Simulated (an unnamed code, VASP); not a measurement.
## ZrO2 in two plane-wave programs

Aim: how closely do two programs agree when they are given the same cell, functional and k mesh? The cell is a member of a volume series, scaled by 0.98 from a relaxed one, so a pressure remains.

Program: the unnamed code. Level of theory: plane waves, with VASP 6.6.1 beside it; zone-centre phonons at LDA. Results are calculated unless marked as measured.

## Step 1: The structure

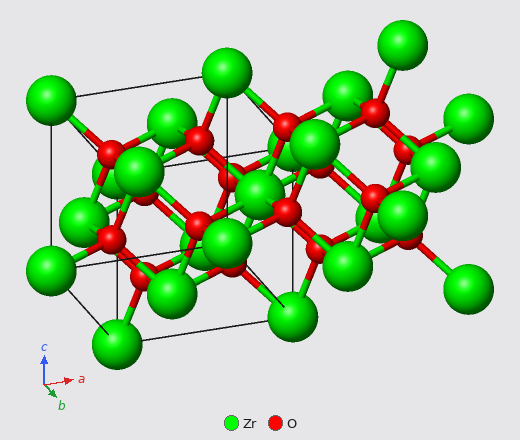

Start, viewed from a free direction; zirconium green, oxygen red. 2×1×1 cells are drawn. This picture shows the conventional cell, with its axes. Some periodic images of atoms are drawn too.

Structure file:

```cif
data_structure
_symmetry_space_group_name_H-M 'Fm-3m'
_symmetry_Int_Tables_number 225
_cell_length_a 4.9972
_cell_length_b 4.9972
_cell_length_c 4.9972
_cell_angle_alpha 90.000
_cell_angle_beta 90.000
_cell_angle_gamma 90.000
_cell_volume 124.79
loop_
_atom_site_label
_atom_site_type_symbol
_atom_site_symmetry_multiplicity
_atom_site_Wyckoff_symbol
_atom_site_fract_x
_atom_site_fract_y
_atom_site_fract_z
_atom_site_occupancy
Zr1 Zr 4 a 0.00000 0.00000 0.00000 1
O1 O 8 c 0.25000 0.75000 0.75000 1
```

## Step 2: unnamed code: zone-centre phonons, LDA

The unnamed code runs on its default PAW (the set named soft_2) files.

Second derivatives magnify differences that forces hide, and they need a tight electronic threshold.

input.yaml reads:

```yaml
crystal:
  lattice:
    - [0.0, 2.4985815601, 2.4985815601]
    - [2.4985815601, 0.0, 2.4985815601]
    - [2.4985815601, 2.4985815601, 0.0]
  atoms:
    - { symbol: Zr, position: [0.0, 0.0, 0.0] }
    - { symbol: O, position: [0.25, 0.25, 0.25] }
    - { symbol: O, position: [0.75, 0.75, 0.75] }
hamiltonian:
  xc: lda
  pseudopotentials: { kind: paw }
kpoints:
  mp_grid: { grid: [14, 14, 14] }
scf:
  occupations: { method: fixed }
phonons:
  method: dfpt
  qpoints: [[0, 0, 0]]
  dielectric: true
  rigid_motions: translations
```

Command:

```console
> dft run input.yaml --threads 4 --pin off --max-ram 9216MiB --backend cpu --events-out ev --progress --plain --runs-dir out
```

Numbers of over 12 decimals in the logs are rounded to 6 here.

What it wrote:

```text
Engine: dft, aarch64-unknown-linux-gnu
Pseudopotentials: kind: paw
Pseudopotential: Zr, paw, valence charge 12, recommended cutoff 420 eV (normal), Zr.paw
Pseudopotential: O, paw, valence charge 6, recommended cutoff 420 eV (normal), O.paw
Functional definition: SPW92
  exchange = slater_x
  correlation = pw_c
Crystal: 3 atoms, lattice volume = 31.197 Å³
Basis set: ecut = 420 eV, 609 PW (Γ), exchange–correlation on 48×48×48 points (8 copies of the dense FFT grid, shifted against one another)
Bands: 16, of which v1, the nominal top of the filled ones, is band 12 counted from 1 (11 counted from 0)
Symmetry: 48 space group operations
k-points: 428 of 2744 (irreducible under 4 space group operations, time reversal used)
Non-local potential: Zr, projectors of the file, l = 0: 3, l = 1: 2, l = 2: 2, l = 3: 2
Non-local potential: O, projectors of the file, l = 0: 2, l = 1: 2, l = 2: 1
PAW form: soft (Blöchl's): semilocal exchange-correlation on the pseudo side does not see the compensation charge
PAW frozen core: Zr, regenerated for the run's functional, and the local potential with it (the file was generated under x = pbe(κ = 0.804, μ = 0.219515), c = pbe(β = 0.066725))
PAW frozen core: O, regenerated for the run's functional, and the local potential with it (the file was generated under x = pbe(κ = 0.804, μ = 0.219515), c = pbe(β = 0.066725))
PAW one-centre angular grid: Zr, 590 points (default); XC on 64 Gauss nodes
PAW one-centre angular grid: O, 110 points (default); XC on 64 Gauss nodes
Initial density: superposition of atomic densities (neutral atoms: chi_scale 0, normalization atom), corrected by the library's trained network
Initial wavefunctions: pseudopotential atomic-orbital guess
Functional: x = slater, c = lda
SCF iter   1: F=—  HF=-5193.561729 eV  |F-HF|=—  |Δ(HF+E_count)|=         —  Δρ=1.68e-2  dr2=7.60e-2  ethr=1.77e-3  ⟨swp⟩=4.0  Hψ=30081  notcnv=0  defer=854
preconditioner: auto → none  [insulator: Δε(μ)=3.169 eV  Ē_g=17.445 eV  n_scr=14 (ndim 8)  ℏωp=31.2 eV  f_vac=0.020  ε∞_Penn≈4.2]
SCF iter   2: F=—  HF=-5193.552091 eV  |F-HF|=—  |Δ(HF+E_count)|=   9.64e-3  Δρ=1.22e-2  dr2=3.52e-2  ethr=3.17e-4  ⟨swp⟩=2.0  Hψ=14320  notcnv=0  defer=856
SCF iter   3: F=—  HF=-5193.542422 eV  |F-HF|=—  |Δ(HF+E_count)|=   9.67e-3  Δρ=2.42e-3  dr2=7.32e-4  ethr=1.47e-4  ⟨swp⟩=2.0  Hψ=10396  notcnv=0  defer=856
SCF iter   4: F=—  HF=-5193.542233 eV  |F-HF|=—  |Δ(HF+E_count)|=   1.89e-4  Δρ=3.43e-4  dr2=1.58e-5  ethr=3.05e-6  ⟨swp⟩=2.4  Hψ=11772  notcnv=0  defer=856
SCF iter   5: F=—  HF=-5193.542231 eV  |F-HF|=—  |Δ(HF+E_count)|=   2.14e-6  Δρ=2.67e-5  dr2=1.77e-7  ethr=6.58e-8  ⟨swp⟩=2.7  Hψ=11229  notcnv=0  defer=8
SCF iter   6: F=—  HF=-5193.542230 eV  |F-HF|=—  |Δ(HF+E_count)|=   2.71e-8  Δρ=5.97e-6  dr2=6.40e-9  ethr=7.36e-10  ⟨swp⟩=2.1  Hψ=10699  notcnv=0
SCF iter   7: F=—  HF=-5193.542230 eV  |F-HF|=—  |Δ(HF+E_count)|=  9.49e-10  Δρ=8.91e-7  dr2=1.30e-10  ethr=2.67e-11  ⟨swp⟩=2.6  Hψ=11039  notcnv=0
SCF iter   8: F=-5193.542230 eV  HF=-5193.542230 eV  |F-HF|=1.82e-12  |Δ(HF+E_count)|=  1.73e-11  Δρ=4.90e-8  dr2=3.27e-13  ethr=1.00e-12  ⟨swp⟩=6.9  Hψ=37456  notcnv=0
SCF 1 converged in 8 iterations: F = -5193.542230 eV  dr2 = 3.27e-13
  greatest PAW one-centre occupation: 0.997 electrons in one spin orbital (limit 2), on the Zr atom at site 0 (counted from 0), in its partial waves of l = 0
NSCF: frozen V_eff on 2 k-points
DFPT response loops at Γ: preconditioner auto → none (the input reference at scf.mixing.eps_inf says where Resta's filter doesn't serve); β = 0.50; Broyden in place of MSR1
SCF converged after 8 iterations
Free energy (F): -5193.542230 eV
Harris-Foulkes:  -5193.542230 eV  (|F-HF|=1.82e-12)
Internal energy: -5193.542230 eV  (E = F + TS)
E sigma→0 (E₀):  -5193.542230 eV
Fermi energy:    12.708618 eV
--- Per-component energies (eV) ---
  E_band       = -45.829730
  E_kinetic    = 690.214438
  E_local      = -1100.756520  (includes V_loc(G=0)·N_el)
  E_nonlocal   = 179.366367
  E_hartree    = 361.614534
  E_xc         = -309.298305
  E_vxc        = -382.048709  (∫ρ·V_xc dr)
  E_paw        = -3142.597765  (= ΣΔE_a)
  E_vpaw       = -155.839472  (= ΣTr[D̂ρ^β])
  E_aug_tail   = 0.005087  (compensation charges beyond the density's cutoff)
  E_ewald      = -1872.654311
  E_core_change = 0.564244  (= ΣΔE_core)
  E_smearing   = -0.000000  (= −TS)
  E_closure    = 0.000000  (closes the sum)
  Σ components = -5193.542230   (vs F -5193.542230, Δ=0.00e0)
--- Band table (eV; the first three rows and the last of 428) ---
  k-point 0: bands = [... 8 lower, 7.0992, 12.1460, 12.1460, 12.1460, 16.1013, 16.1013, 19.4977, 22.7829]
  k-point 1: bands = [... 8 lower, 7.2611, 12.0136, 12.0332, 12.0332, 16.2238, 16.2238, 19.6792, 22.5463]
  k-point 2: bands = [... 8 lower, 7.7069, 11.6734, 11.7616, 11.7616, 16.5109, 16.5109, 20.0420, 22.0836]
  k-point 427: bands = [... 8 lower, 10.0400, 10.2537, 11.3537, 12.3729, 17.2362, 17.4694, 19.4983, 19.6332]
--- Phonons (Γ-DFPT): 2 representative perturbations + reference, on 428 of 2744 k-points (Σ response iterations 6) ---
  k mesh reduced under 4 symmetry operations, with k and −k counted as one. Each operation leaves every solved perturbation unchanged. A smaller set is not considered because the run solves the response to a homogeneous field
  ASR residual: 3.433e-5 → 0.000e0 eV/Å²; symmetrization residual: 7.704e-7 eV/Å²
  ASR residual per site (eV/Å²): 4.79e-7 3.43e-5 3.43e-5
  Γ frequencies (cm⁻¹): 0.00 0.00 0.00 284.37 284.37 284.37 596.39 596.39 596.39
  ε∞ (high-frequency dielectric tensor):
        5.789952    -0.000000     0.000000
        0.000000     5.789952     0.000000
        0.000000     0.000000     5.789952
  ε⁰ (static dielectric tensor: ions relaxed, cell fixed):
       32.966032    -0.000000     0.000000
       -0.000000    32.966032     0.000000
        0.000000     0.000000    32.966032
  ε⁰ − ε∞ (ionic part):
       27.176079    -0.000000     0.000000
       -0.000000    27.176079     0.000000
        0.000000     0.000000    27.176079
  softest optical mode at Γ: 284.37 cm⁻¹; the repairs (sum rule, projections) moved no ω² at Γ by more than (0.84 cm⁻¹)²
  Born effective charges Z* (e; rows j = field, columns β = displacement):
    site 0:
         5.74500   -0.00000   -0.00000
        -0.00000    5.74500   -0.00000
        -0.00000    0.00000    5.74500
    site 1:
        -2.87250    0.00000   -0.00000
        -0.00000   -2.87250   -0.00000
         0.00000   -0.00000   -2.87250
    site 2:
        -2.87250   -0.00000    0.00000
         0.00000   -2.87250    0.00000
        -0.00000   -0.00000   -2.87250
  Z* charge neutrality: 1.013e-6 e pre-enforcement
  k-mesh period / interband length: 49.5 Å / 1.42 Å = 34.72 at k = (0.0000, 0.0000, 0.0000), direct gap 3.955 eV — 14 or more, which is no proof of convergence
  optical modes at Γ without the LO–TO term, one row a degenerate level:
      ω (cm⁻¹)  modes    IR ((D/Å)²/amu)
        284.37      3            96.4321
        596.39      3             0.0000
  optical modes at Γ + LO–TO along q̂ = [1.0000, 0.0000, 0.0000]:
      ω (cm⁻¹)  modes    IR ((D/Å)²/amu)
        284.37      2            64.2881
        596.39      3             0.0000
        678.54      1            32.1440
  optical modes at Γ + LO–TO along q̂ = [0.0000, 1.0000, 0.0000]:
      ω (cm⁻¹)  modes    IR ((D/Å)²/amu)
        284.37      2            64.2881
        596.39      3             0.0000
        678.54      1            32.1440
  optical modes at Γ + LO–TO along q̂ = [0.0000, 0.0000, 1.0000]:
      ω (cm⁻¹)  modes    IR ((D/Å)²/amu)
        284.37      2            64.2881
        596.39      3             0.0000
        678.54      1            32.1440
--- Phonons (arbitrary-q DFPT): 1 explicit q-point ---
  q = [0, 0, 0] (of the zone-centre solve; hermiticity 1.00e-7, symmetrization 1.30e-8): -0.00 -0.00 0.00 284.37 284.37 284.37 596.39 596.39 596.39
  sum rule: each row above includes the acoustic sum rule's correction from the zone centre's row sums; it moved no ω² by more than (0.76 cm⁻¹)²
```

Elapsed: 44 s, on 4 threads of Arm Neoverse N1, shared host; peak memory 1.1 GiB.

In the SCF lines HF is the Harris–Foulkes energy and dr2 the Hartree energy of the density residual, in eV; the loop may stop once dr2 is under the threshold and the program's other checks hold. Hψ counts applications of the Hamiltonian.

(Continued in part 2 of 3.)

[Lines on the potential files, build, host, timing and source positions are cut from VASP's logs without a mark.]

[Logs are printed without paths, hosts, clocks, repeated set-up lines and the standing remarks that a program may print on its own settings, such as how far it seeks lower states.]

[Hosts, paths, dates, database ids (printed as entryN), source tags and the programs' standing remarks are cut or masked in the printed files.]
